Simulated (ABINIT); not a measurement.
# BaO and BaS side by side

BaO and BaS in one structure type (Fm3̄m), both calculated in ABINIT with the LDA functional. They differ in one element alone, O and S, which stand in one column of the periodic table. Each panel has its zero at its own valence-band top.

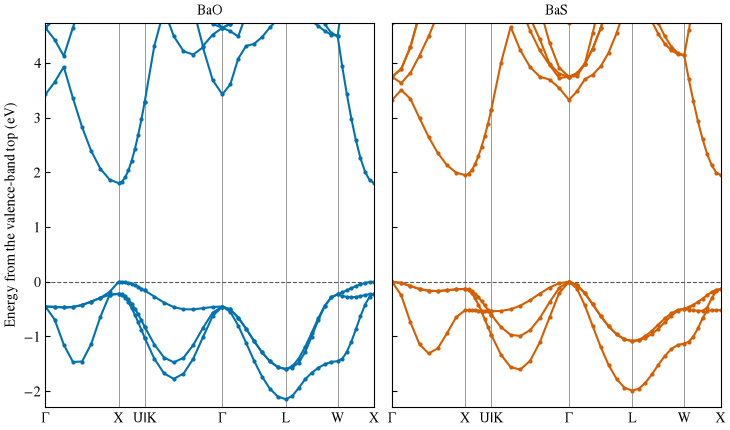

| compound | a (Å) | gap on the path (eV) | kind | valence top | conduction bottom |
| --- | --- | --- | --- | --- | --- |
| BaO | 5.50 | 1.80 | direct | X | X |
| BaS | 6.39 | 1.95 | indirect | Γ | X |

From BaO to BaS the gap rises, from 1.80 to 1.95 eV. BaO is direct and BaS is indirect. Spin–orbit coupling is left out, which matters most for the heaviest of them.

Measured cost of this study's runs, whether or not they are used above (ABINIT, LDA, 2 atoms), on shared hosts:

| run | formula | k-mesh | cutoff | hardware | wall time |
| --- | --- | --- | --- | --- | --- |
| SCF | BaO | 6×6×6 | 36 Ha | 1 thread of Arm Neoverse V1 | 19 s |
| bands | BaO | – | 36 Ha | 1 thread of Arm Neoverse V1 | 24 s |
| SCF | BaS | 6×6×6 | 21 Ha | 1 thread of Arm Neoverse V2 | 10 s |
| bands | BaS | – | 21 Ha | 1 thread of Arm Neoverse V2 | 16 s |

Each time is that of one step. Some steps read the files of earlier runs, which need not all be listed here.
